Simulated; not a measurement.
## The complex V_Ca-V_C in CaC2 (C2/c) at charge +1

How does the lattice of CaC2 (C2/c) respond to V_Ca-V_C at charge +1, and which states lie at the filling edge? The model is a cell of 48 host atoms with 1 Ca and 1 C taken out.

Main program and level: unnamed code; plane-wave PAW DFT, LDA; relaxation and single points of a defect supercell at fixed charge in a uniform background.

## Step 1: The starting structure

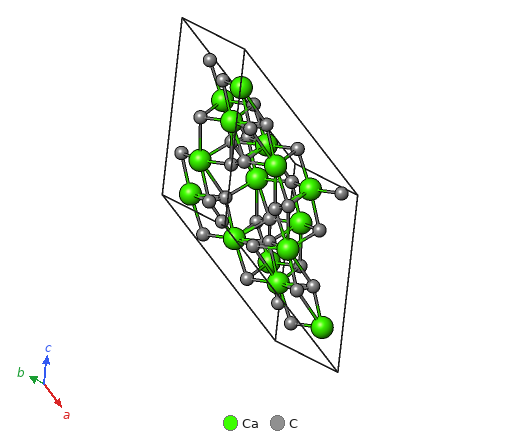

Start, viewed slightly off an axis; calcium green, carbon grey. Bonds to atoms that aren't drawn are left out.

The cell holds 46 atoms: 15 Ca and 31 C. Cell: a = 11.580 Å, b = 9.185 Å, c = 11.580 Å, α = 104.6°, β = 139.5°, γ = 92.9°. It derives from CaC2 (space group C2/c). Nearest the centre at fractional (0.626, 0.477, 0.759): C23 at 2.46 Å, C36 at 2.66 Å, C19 at 2.75 Å, C34 at 2.80 Å, C20 at 2.92 Å, Ca13 at 2.96 Å, C44 at 3.00 Å, Ca14 at 3.16 Å. The cell carries charge +1.

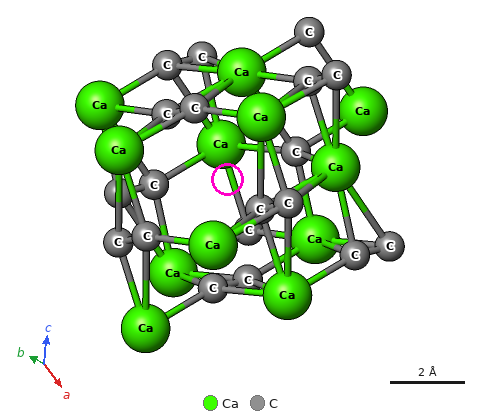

The atoms within 5 Å of the centre. A ring marks the centre wherever it is empty.

Screening for the image-charge correction: ε∞ = principal values (3.92, 4.40, 4.47), ε0 = principal values (8.51, 8.80, 9.54), computed on the host (DFPT, LDA).

The cell's shortest repeat is 8.0 Å.

The total moment is held at 1 μB.

## Step 2: Relaxing the atoms, LDA

The atoms start from small random displacements. Forces are taken at the zone centre alone. The cell holds 1 electron fewer than the neutral one, with a uniform background that keeps it neutral on the whole. The electron count is odd, so at least one spin is unpaired; this run locks the moment at 1 μB.

A first try with fixed occupations did not converge (126 cycles in all, 51 s). This run has a Fermi–Dirac width of 0.01 eV.

Contents of qp1_M1.relax_smeared/input.yaml:

```yaml
crystal:
  lattice:
    - [-8.45999649, 4.00844986, 6.81622044]
    - [4.38291932, -4.00844986, 7.0059707]
    - [8.45999649, 4.00844986, -6.81622044]
  atoms:
    - { symbol: Ca, position: [0.04140004, 0.125, 0.41640004] }
    - { symbol: Ca, position: [0.04140004, 0.625, 0.91640004] }
    - { symbol: Ca, position: [0.29140004, 0.375, 0.91640004] }
    - { symbol: Ca, position: [0.29140004, 0.875, 0.41640004] }
    - { symbol: Ca, position: [0.54140004, 0.125, 0.91640004] }
    - { symbol: Ca, position: [0.54140004, 0.625, 0.41640004] }
    - { symbol: Ca, position: [0.79140004, 0.375, 0.41640004] }
    - { symbol: Ca, position: [0.79140004, 0.875, 0.91640004] }
    - { symbol: Ca, position: [0.20859996, 0.125, 0.08359996] }
    - { symbol: Ca, position: [0.20859996, 0.625, 0.58359996] }
    - { symbol: Ca, position: [0.45859996, 0.875, 0.08359996] }
    - { symbol: Ca, position: [0.70859996, 0.125, 0.58359996] }
    - { symbol: Ca, position: [0.70859996, 0.625, 0.08359996] }
    - { symbol: Ca, position: [0.95859996, 0.375, 0.08359996] }
    - { symbol: Ca, position: [0.95859996, 0.875, 0.58359996] }
    - { symbol: C, position: [0.2109243, 0.42379847, 0.07352491] }
    - { symbol: C, position: [0.2109243, 0.92379847, 0.57352491] }
    - { symbol: C, position: [0.4609243, 0.17379847, 0.07352491] }
    - { symbol: C, position: [0.4609243, 0.67379847, 0.57352491] }
    - { symbol: C, position: [0.7109243, 0.42379847, 0.57352491] }
    - { symbol: C, position: [0.7109243, 0.92379847, 0.07352491] }
    - { symbol: C, position: [0.9609243, 0.17379847, 0.57352491] }
    - { symbol: C, position: [0.9609243, 0.67379847, 0.07352491] }
    - { symbol: C, position: [0.14972644, 0.07620153, 0.28712583] }
    - { symbol: C, position: [0.14972644, 0.57620153, 0.78712583] }
    - { symbol: C, position: [0.39972644, 0.32620153, 0.78712583] }
    - { symbol: C, position: [0.39972644, 0.82620153, 0.28712583] }
    - { symbol: C, position: [0.64972644, 0.07620153, 0.78712583] }
    - { symbol: C, position: [0.64972644, 0.57620153, 0.28712583] }
    - { symbol: C, position: [0.89972644, 0.32620153, 0.28712583] }
    - { symbol: C, position: [0.89972644, 0.82620153, 0.78712583] }
    - { symbol: C, position: [0.10027356, 0.17379847, 0.21287417] }
    - { symbol: C, position: [0.10027356, 0.67379847, 0.71287417] }
    - { symbol: C, position: [0.35027356, 0.42379847, 0.71287417] }
    - { symbol: C, position: [0.35027356, 0.92379847, 0.21287417] }
    - { symbol: C, position: [0.60027356, 0.17379847, 0.71287417] }
    - { symbol: C, position: [0.60027356, 0.67379847, 0.21287417] }
    - { symbol: C, position: [0.85027356, 0.42379847, 0.21287417] }
    - { symbol: C, position: [0.85027356, 0.92379847, 0.71287417] }
    - { symbol: C, position: [0.0390757, 0.32620153, 0.92647509] }
    - { symbol: C, position: [0.0390757, 0.82620153, 0.42647509] }
    - { symbol: C, position: [0.2890757, 0.07620153, 0.92647509] }
    - { symbol: C, position: [0.2890757, 0.57620153, 0.42647509] }
    - { symbol: C, position: [0.5390757, 0.32620153, 0.42647509] }
    - { symbol: C, position: [0.5390757, 0.82620153, 0.92647509] }
    - { symbol: C, position: [0.7890757, 0.07620153, 0.42647509] }
  host:
    repeats: [1, 1, 1]
    atoms:
      - { symbol: Ca, position: [0.04140004, 0.125, 0.41640004] }
      - { symbol: Ca, position: [0.04140004, 0.625, 0.91640004] }
      # ... 46 more atoms of the perfect host
total_charge: 1
basis:
  ecutwfc: 420
  xc_grid: 2
hamiltonian:
  xc: lda
kpoints:
  mp_grid: { grid: [1, 1, 1] }
magnetization:
  spin_polarized: true
  initial_magnetization: 1
  spin_locking: { lock_magnetization: hard }
scf:
  occupations: { method: fermi_dirac, width: 0.01 }
  max_iter: 100
output:
  forces: true
  charged_corrections:
    epsilon: [[3.98, 0.0, 0.16], [0.0, 4.47, 0.0], [0.16, 0.0, 4.34]]
    static_epsilon: [[8.94, 0.0, -0.29], [0.0, 8.51, 0.0], [-0.29, 0.0, 9.4]]
    defect_position: [0.626229, 0.477424, 0.758711]
relax:
  f_tol: 0.02
  max_steps: 80
  random_displacement: { seed: 8541 }
checkpoint:
  write: "../qp1_M1.relax_smeared.run"
  compress: false
  write_wavefunctions: true
  write_every: 100000
```

Run with:

```sh
$ dft run input.yaml --threads 4 --pin off --max-ram 6594MiB --backend cpu --events-out ev --progress --plain --runs-dir out
```

Numbers of over 12 decimals in the logs are rounded to 6 here.

The log of the run:

```text
[... repeated set-up lines and file paths are left out, and long positions are rounded to six places ...]
Engine: dft, aarch64-unknown-linux-gnu
Pseudopotentials: kind: paw
Pseudopotential: Ca, paw, valence charge 10, recommended cutoff 420 eV (normal), Ca.paw
Pseudopotential: C, paw, valence charge 4, recommended cutoff 420 eV (normal), C.paw
Functional definition: SPW92
  exchange = slater_x
  correlation = pw_c
Crystal: 46 atoms, lattice volume = 714.670 Å³
Basis set: ecut = 420 eV, 13973 PW (Γ), exchange–correlation on 160×128×160 points (8 copies of the dense FFT grid, shifted against one another)
Bands: 183, of which v1, the nominal top of the filled ones, is band 137 counted from 1 (136 counted from 0)
Symmetry: 1 space group operations
k-points: 1
Non-local potential: Ca, projectors of the file, l = 0: 3, l = 1: 2, l = 2: 2
Non-local potential: C, projectors of the file, l = 0: 2, l = 1: 2, l = 2: 1
PAW form: soft (Blöchl's): semilocal exchange-correlation on the pseudo side does not see the compensation charge
PAW frozen core: Ca, regenerated for the run's functional, and the local potential with it (the file was generated under x = pbe(κ = 0.804, μ = 0.219515), c = pbe(β = 0.066725))
PAW frozen core: C, regenerated for the run's functional, and the local potential with it (the file was generated under x = pbe(κ = 0.804, μ = 0.219515), c = pbe(β = 0.066725))
PAW one-centre angular grid: Ca, 110 points (default); XC on 64 Gauss nodes
PAW one-centre angular grid: C, 110 points (default); XC on 64 Gauss nodes
Initial density: superposition of atomic densities (chi_scale 0.1, normalization cell, long waves kept (reshape's long-wave potential 0.17 eV rms))
Starting moments: Σ|m| = 1 μB on 46 of 46 sites
Initial wavefunctions: pseudopotential atomic-orbital guess
Functional: x = slater, c = lda
SCF iter   1: F=—  HF=-34130.293715 eV  |F-HF|=—  |Δ(HF+E_count)|=         —  Δρ=5.13e-2 (↑4.86e-2 ↓5.13e-2)  dr2=8.38e1  dr2_m=2.30e-1  M=1.000 μB ∫|m|=1.027 μB  β_m=0.30  ethr=3.10e-3  ⟨swp⟩=6.0  Hψ=1502  notcnv=0  defer=58
preconditioner: auto → Resta (q_TF=auto, 2.324 Å⁻¹)  ε∞=4.5  [insulator: Δε(μ)=0.081 eV  Ē_g=9.078 eV  σ=0.010 eV  W_gap=0.97  n_scr=146 (ndim 8)  ℏωp=17.0 eV  f_vac=0.005  D(μ)=3.29/eV (n_scr^D=10)  ε∞_Penn≈4.5]
spin=Collinear: Resta preconditioning applied to the charge; magnetization (m = ρ↑ − ρ↓) channel mixes plain (no charge-response kernel on spin).
SCF iter   2: F=—  HF=-34117.460122 eV  |F-HF|=—  |Δ(HF+E_count)|=    1.28e1  Δρ=3.96e-2 (↑3.86e-2 ↓3.96e-2)  dr2=8.13e1  dr2_m=5.87e-2  M=1.000 μB ∫|m|=1.030 μB  β_m=0.35  ethr=3.10e-3  ⟨swp⟩=2.5  Hψ=585  notcnv=0  defer=84
SCF iter   3: F=—  HF=-34115.337959 eV  |F-HF|=—  |Δ(HF+E_count)|=    2.12e0  Δρ=2.98e-2 (↑2.87e-2 ↓2.98e-2)  dr2=5.21e1  dr2_m=4.28e-2  M=1.000 μB ∫|m|=1.013 μB  β_m=0.33  ethr=3.10e-3  ⟨swp⟩=3.5  Hψ=598  notcnv=0  defer=82
SCF iter   4: F=—  HF=-34109.056442 eV  |F-HF|=—  |Δ(HF+E_count)|=    6.28e0  Δρ=2.01e-2 (↑1.66e-2 ↓2.01e-2)  dr2=2.56e1  dr2_m=1.16e-1  M=1.000 μB ∫|m|=1.049 μB  β_m=0.53  ethr=3.10e-3  ⟨swp⟩=3.0  Hψ=591  notcnv=0  defer=84
SCF iter   5: F=—  HF=-34106.741237 eV  |F-HF|=—  |Δ(HF+E_count)|=    2.32e0  Δρ=2.08e-2 (↑2.08e-2 ↓1.40e-2)  dr2=2.22e1  dr2_m=3.72e-1  M=1.000 μB ∫|m|=2.568 μB  β_m=0.76  ethr=3.10e-3  ⟨swp⟩=3.0  Hψ=557  notcnv=0  defer=84
SCF iter   6: F=—  HF=-34106.384778 eV  |F-HF|=—  |Δ(HF+E_count)|=   3.56e-1  Δρ=1.83e-2 (↑1.83e-2 ↓7.64e-3)  dr2=6.01e0  dr2_m=6.51e-1  M=1.000 μB ∫|m|=3.732 μB  β_m=0.68  ethr=3.10e-3  ⟨swp⟩=2.5  Hψ=456  notcnv=0  defer=76
SCF iter   7: F=—  HF=-34106.569121 eV  |F-HF|=—  |Δ(HF+E_count)|=   1.84e-1  Δρ=1.38e-2 (↑1.38e-2 ↓7.11e-3)  dr2=4.32e0  dr2_m=4.42e-1  M=1.000 μB ∫|m|=4.135 μB  β_m=0.60  ethr=2.20e-3  ⟨swp⟩=3.0  Hψ=448  notcnv=0  defer=73
SCF iter   8: F=—  HF=-34106.536639 eV  |F-HF|=—  |Δ(HF+E_count)|=   3.25e-2  Δρ=7.52e-3 (↑7.52e-3 ↓5.66e-3)  dr2=1.65e0  dr2_m=1.55e-1  M=1.000 μB ∫|m|=3.961 μB  β_m=0.55  ethr=1.58e-3  ⟨swp⟩=2.5  Hψ=496  notcnv=0  defer=80
SCF iter   9: F=—  HF=-34106.707080 eV  |F-HF|=—  |Δ(HF+E_count)|=   1.70e-1  Δρ=1.03e-2 (↑1.03e-2 ↓4.00e-3)  dr2=3.05e0  dr2_m=1.30e-1  M=1.000 μB ∫|m|=3.501 μB  β_m=0.44  ethr=6.03e-4  ⟨swp⟩=3.0  Hψ=385  notcnv=0  defer=81
SCF iter  10: F=—  HF=-34106.591047 eV  |F-HF|=—  |Δ(HF+E_count)|=   1.16e-1  Δρ=6.83e-3 (↑6.83e-3 ↓3.37e-3)  dr2=9.55e-1  dr2_m=9.74e-2  M=1.000 μB ∫|m|=4.578 μB  β_m=0.42  ethr=6.03e-4  ⟨swp⟩=2.0  Hψ=557  notcnv=0  defer=81
SCF iter  11: F=—  HF=-34106.573974 eV  |F-HF|=—  |Δ(HF+E_count)|=   1.71e-2  Δρ=4.00e-3 (↑4.00e-3 ↓2.25e-3)  dr2=1.67e-1  dr2_m=4.30e-2  M=1.000 μB ∫|m|=4.593 μB  β_m=0.68  ethr=3.50e-4  ⟨swp⟩=1.5  Hψ=349  notcnv=0  defer=81
SCF iter  12: F=—  HF=-34106.600290 eV  |F-HF|=—  |Δ(HF+E_count)|=   2.63e-2  Δρ=7.36e-3 (↑7.36e-3 ↓1.10e-3)  dr2=1.22e0  dr2_m=9.12e-2  M=1.000 μB ∫|m|=4.703 μB  β_m=0.44  ethr=6.13e-5  ⟨swp⟩=3.0  Hψ=512  notcnv=0  defer=81  recentre
SCF iter  13: F=—  HF=-34106.607049 eV  |F-HF|=—  |Δ(HF+E_count)|=   6.76e-3  Δρ=4.58e-3 (↑4.58e-3 ↓6.74e-4)  dr2=3.58e-1  dr2_m=3.77e-2  M=1.000 μB ∫|m|=4.676 μB  β_m=0.46  ethr=6.13e-5  ⟨swp⟩=2.5  Hψ=425  notcnv=0  defer=81
SCF iter  14: F=—  HF=-34106.602899 eV  |F-HF|=—  |Δ(HF+E_count)|=   4.15e-3  Δρ=3.80e-3 (↑3.80e-3 ↓7.63e-4)  dr2=3.25e-1  dr2_m=2.31e-2  M=1.000 μB ∫|m|=4.597 μB  β_m=0.35  ethr=6.13e-5  ⟨swp⟩=2.0  Hψ=426  notcnv=0  defer=81
SCF iter  15: F=—  HF=-34106.591010 eV  |F-HF|=—  |Δ(HF+E_count)|=   1.19e-2  Δρ=1.99e-3 (↑1.99e-3 ↓2.68e-4)  dr2=8.53e-2  dr2_m=6.56e-3  M=1.000 μB ∫|m|=4.644 μB  β_m=0.51  ethr=6.13e-5  ⟨swp⟩=1.5  Hψ=421  notcnv=0  defer=81
SCF iter  16: F=—  HF=-34106.585247 eV  |F-HF|=—  |Δ(HF+E_count)|=   5.76e-3  Δρ=1.27e-3 (↑1.27e-3 ↓1.54e-4)  dr2=3.01e-2  dr2_m=2.97e-3  M=1.000 μB ∫|m|=4.632 μB  β_m=0.70  ethr=3.12e-5  ⟨swp⟩=2.0  Hψ=289  notcnv=0  defer=81
SCF iter  17: F=—  HF=-34106.585373 eV  |F-HF|=—  |Δ(HF+E_count)|=   1.25e-4  Δρ=1.37e-3 (↑1.37e-3 ↓1.45e-4)  dr2=3.90e-2  dr2_m=2.85e-3  M=1.000 μB ∫|m|=4.638 μB  β_m=0.53  ethr=1.10e-5  ⟨swp⟩=2.5  Hψ=381  notcnv=0  defer=81
SCF iter  18: F=—  HF=-34106.583938 eV  |F-HF|=—  |Δ(HF+E_count)|=   1.43e-3  Δρ=4.99e-4 (↑4.99e-4 ↓6.50e-5)  dr2=4.24e-3  dr2_m=3.94e-4  M=1.000 μB ∫|m|=4.613 μB  β_m=0.52  ethr=1.10e-5  ⟨swp⟩=1.5  Hψ=288  notcnv=0  defer=81
SCF iter  19: F=—  HF=-34106.583269 eV  |F-HF|=—  |Δ(HF+E_count)|=   6.69e-4  Δρ=1.44e-4 (↑1.44e-4 ↓3.70e-5)  dr2=4.53e-4  dr2_m=3.18e-5  M=1.000 μB ∫|m|=4.621 μB  β_m=0.44  ethr=1.55e-6  ⟨swp⟩=1.0  Hψ=366  notcnv=0  defer=81
[...]
relax step  22: F+E_penalty+E_count = -34119.61723097 eV  Δ(F+E_penalty+E_count) = -1.929e-2 eV  max|allowed force component| = 6.265e-1 eV/Å  Δτ_max = 0.0974 Å  (10 SCF iters, accepted)
relax step  23: F+E_penalty+E_count = -34119.62975552 eV  Δ(F+E_penalty+E_count) = -1.252e-2 eV  max|allowed force component| = 3.847e-2 eV/Å  Δτ_max = 0.0450 Å  (6 SCF iters, dr2 threshold 2.75e-5 eV, accepted)
relax step  24: F+E_penalty+E_count = -34119.63099571 eV  Δ(F+E_penalty+E_count) = -1.240e-3 eV  max|allowed force component| = 6.361e-2 eV/Å  Δτ_max = 0.0212 Å  (8 SCF iters, accepted)
relax step  25: F+E_penalty+E_count = -34119.63075188 eV  Δ(F+E_penalty+E_count) = +2.438e-4 eV  max|allowed force component| = 2.709e-2 eV/Å  Δτ_max = 0.0351 Å  (9 SCF iters, rejected (line search))
SCF iter   1: F=—  HF=-34119.637017 eV  |F-HF|=—  |Δ(HF+E_count)|=         —  Δρ=9.67e-4 (↑9.66e-4 ↓9.67e-4)  dr2=1.49e-2  dr2_m=5.40e-5  M=1.000 μB ∫|m|=1.162 μB  β_m=0.30  ethr=5.44e-5  ⟨swp⟩=7.0  Hψ=1088  notcnv=0  defer=56
SCF iter   2: F=—  HF=-34119.634337 eV  |F-HF|=—  |Δ(HF+E_count)|=   2.68e-3  Δρ=6.51e-4 (↑6.43e-4 ↓6.51e-4)  dr2=6.23e-3  dr2_m=2.52e-5  M=1.000 μB ∫|m|=1.162 μB  β_m=0.57  ethr=5.45e-6  ⟨swp⟩=1.5  Hψ=463  notcnv=0  defer=84
SCF iter   3: F=—  HF=-34119.632657 eV  |F-HF|=—  |Δ(HF+E_count)|=   1.68e-3  Δρ=1.34e-4 (↑1.34e-4 ↓1.33e-4)  dr2=4.83e-4  dr2_m=1.47e-6  M=1.000 μB ∫|m|=1.162 μB  β_m=0.52  ethr=2.28e-6  ⟨swp⟩=2.0  Hψ=515  notcnv=0  defer=84
SCF iter   4: F=—  HF=-34119.632595 eV  |F-HF|=—  |Δ(HF+E_count)|=   6.14e-5  Δρ=4.56e-5 (↑4.52e-5 ↓4.56e-5)  dr2=3.33e-5  dr2_m=3.42e-7  M=1.000 μB ∫|m|=1.162 μB  β_m=0.69  ethr=1.77e-7  ⟨swp⟩=2.0  Hψ=432  notcnv=0  defer=84
SCF iter   5: F=—  HF=-34119.632065 eV  |F-HF|=—  |Δ(HF+E_count)|=   5.30e-4  Δρ=1.02e-5 (↑1.02e-5 ↓9.91e-6)  dr2=3.49e-6  dr2_m=1.32e-8  M=1.000 μB ∫|m|=1.162 μB  β_m=0.67  ethr=1.22e-8  ⟨swp⟩=2.0  Hψ=549  notcnv=0  defer=84
SCF iter   6: F=—  HF=-34119.632065 eV  |F-HF|=—  |Δ(HF+E_count)|=   2.84e-7  Δρ=5.18e-6 (↑5.18e-6 ↓4.84e-6)  dr2=7.79e-7  dr2_m=3.45e-9  M=1.000 μB ∫|m|=1.162 μB  β_m=0.64  ethr=1.28e-9  ⟨swp⟩=2.0  Hψ=501  notcnv=0  defer=84
SCF iter   7: F=—  HF=-34119.632065 eV  |F-HF|=—  |Δ(HF+E_count)|=   7.12e-8  Δρ=2.36e-6 (↑2.36e-6 ↓2.05e-6)  dr2=1.15e-7  dr2_m=1.13e-9  M=1.000 μB ∫|m|=1.162 μB  β_m=0.75  ethr=2.86e-10  ⟨swp⟩=2.0  Hψ=433  notcnv=0  defer=84
SCF iter   8: F=-34119.632065 eV  HF=-34119.632065 eV  |F-HF|=9.40e-9  |Δ(HF+E_count)|=   1.49e-8  Δρ=8.43e-7 (↑8.43e-7 ↓7.78e-7)  dr2=2.40e-8  dr2_m=1.04e-10  M=1.000 μB ∫|m|=1.162 μB  ethr=3.66e-11  ⟨swp⟩=3.0  Hψ=800  notcnv=0
SCF 26 converged in 8 iterations: F = -34119.632065 eV  dr2 = 2.40e-8
relax step  26: F+E_penalty+E_count = -34119.63206498 eV  Δ(F+E_penalty+E_count) = -1.069e-3 eV  max|allowed force component| = 1.226e-2 eV/Å  Δτ_max = 0.0153 Å  (8 SCF iters, accepted)
NSCF: frozen V_eff on 1 k-points
the band table was solved once a step of the walk had ended and its energy, with any forces and stress, was formed, with the checks that follow a solve (1711 applications of the Hamiltonian). They found nothing against the state; [...]
SCF converged after 8 iterations
Stability checked in part: among states of this total moment the steps that led to this state did not find it unstable. No probe was made; neither looks for a lower state of another moment (fixed_total_moment; see scf.lower_state_search)
Magnetization: 1.0000 μB (137.0000 up, 136.0000 down)
Absolute magnetization: 1.1651 μB (∫|ρ↑−ρ↓|, with the PAW one-centre terms)
Spin contamination: 0.0032 ħ² per cell (⟨S²⟩ above its minimum at these occupations)
Per-site moments (μB) at R_I (Å): [(0.0042377, 1.030222), (0.000784542, 1.013842), (0.000939045, 1.045170), [... 43 left out ...]
Free energy (F): -34119.632065 eV
Harris-Foulkes:  -34119.632065 eV  (|F-HF|=9.40e-9)
Internal energy: -34119.632065 eV  (E = F + TS)
E sigma→0 (E₀):  -34119.632065 eV
Fermi energy:    4.903841 (↑ 5.513299, ↓ 4.764156) eV
--- Per-component energies (eV) ---
  E_band       = -2285.584422
  E_kinetic    = 6872.293151
  E_local      = -15918.384025  (includes V_loc(G=0)·N_el)
  E_nonlocal   = 1910.068915
  E_hartree    = 5206.028426
  E_xc         = -3481.710576
  E_vxc        = -4354.891184  (∫ρ·V_xc dr)
  E_paw        = -15076.761580  (= ΣΔE_a)
  E_vpaw       = -1206.729677  (= ΣTr[D̂ρ^β])
  E_aug_tail   = 0.000172  (compensation charges beyond the density's cutoff)
  E_ewald      = -13637.361844
  E_core_change = 6.195294  (= ΣΔE_core)
  E_smearing   = -0.000000  (= −TS)
  E_closure    = 0.000000  (closes the sum)
  E_deformation_potential = 14.401209  (in the stress; not in F)
  Σ components = -34119.632065   (vs F -34119.632065, Δ=0.00e0)
--- Forces (eV/Å), atoms counted from 1 ---
  atom   1  Ca    -0.00033898    -0.00473576    -0.00261130
  atom   2  Ca     0.00325996    -0.00203567    -0.00174594
  [... 10 atoms left out ...]
  atom  13  Ca    -0.00307784     0.00242955     0.00424624
  atom  14  Ca     0.00462141    -0.00049404     0.00587757
  [... 4 atoms left out ...]
  atom  19  C     -0.00164361    -0.00027099     0.00158121
  atom  20  C     -0.00031783    -0.00169847     0.00249106
  [... 2 atoms left out ...]
  atom  23  C      0.00783500     0.00057057    -0.00093510
  [... 2 atoms left out ...]
  atom  26  C     -0.00119878     0.00036379    -0.00210152
  [... 7 atoms left out ...]
  atom  34  C     -0.00087888    -0.00157595    -0.00193509
  [... 1 atom left out ...]
  atom  36  C     -0.00452726    -0.00089136     0.00363779
  [... 6 atoms left out ...]
  atom  43  C     -0.00001197     0.00232726     0.00049376
  atom  44  C      0.00017012    -0.00157029    -0.00166677
  [... 2 atoms left out ...]
  max |Σ_I F_I| component: 7.35e-5 eV/Å
--- Charged-cell corrections in eV (Makov–Payne, q = +1.000 e, ε = [[8.940, 0.000, -0.290], [0.000, 8.510, 0.000], [-0.290, 0.000, 9.400]]) ---
  F (periodic)     = -34119.632065  (uncorrected; the corrections below are reported, never added to it)
  E_corr1          = +0.251638  (monopole, q²α_M/2ε̄L, of the cell on which ε is isotropic)
  F Makov-Payne    = -34119.380427  (F + E_corr1; no measured alignment; for a localised charge, not one spread in a band: unchecked)
  no potential alignment in this run, which stands beside a crystal: run the host's input off dft write-host-input, and read the two finished runs by dft place-levels (neither reads a slab, a wire or a sheet, whose cell leaves a vacuum)
--- Band table (eV) ---
  k-point 0 ↑: bands = ["-33.9630", "-33.9447", "-33.8140", "-33.7173", [... 175 left out ...] "11.0380", "11.1216", "11.1295", "11.1601"]
  k-point 0 ↓: bands = ["-33.9622", "-33.9433", "-33.8024", "-33.7152", [... 175 left out ...] "11.0526", "11.1343", "11.1408", "11.1710"]
--- Relaxed structure (26 steps of the walk, 22 accepted, 0 SCFs on fresh bases) ---
  F+E_penalty+E_count = -34119.63206498 eV   max|allowed force component| = 1.226e-2 eV/Å
  atoms:
    - { symbol: Ca, position: [0.038799, 0.124109, 0.411937] }
    - { symbol: Ca, position: [0.058866, 0.632941, 0.917027] }
    [... 10 atoms left out ...]
    - { symbol: Ca, position: [0.700721, 0.618335, 0.080074] }
    - { symbol: Ca, position: [0.924707, 0.356000, 0.054309] }
    [... 4 atoms left out ...]
    - { symbol: C, position: [0.416078, 0.672042, 0.517323] }
    - { symbol: C, position: [0.731761, 0.431546, 0.592312] }
    [... 2 atoms left out ...]
    - { symbol: C, position: [1.062107, 0.659326, 0.268381] }
    [... 2 atoms left out ...]
    - { symbol: C, position: [0.379812, 0.305662, 0.773410] }
    [... 7 atoms left out ...]
    - { symbol: C, position: [0.371632, 0.430093, 0.746478] }
    [... 1 atom left out ...]
    - { symbol: C, position: [0.650989, 0.115452, 0.724187] }
    [... 6 atoms left out ...]
    - { symbol: C, position: [0.240509, 0.648572, 0.388795] }
    - { symbol: C, position: [0.560913, 0.331482, 0.438629] }
    [... 2 atoms left out ...]
```

Elapsed: 2.8 min, on 4 threads of Arm Neoverse V2, shared host; peak memory 1.1 GiB; 11 min of CPU time.

[end of part 1 of 2]

[Logs are printed without paths, hosts, clocks, repeated set-up lines and the standing remarks that a program may print on its own settings, such as how far it seeks lower states.]

[Hosts, paths, dates, database ids (printed as entryN), source tags and the programs' standing remarks are cut or masked in the printed files.]

[A defect's name tells the site on which it was built; relaxed atoms can leave that site.]

[For some hosts the program warned that the k-mesh of the response run may be too coarse for force constants and the static dielectric constant; such warnings are not shown here.]
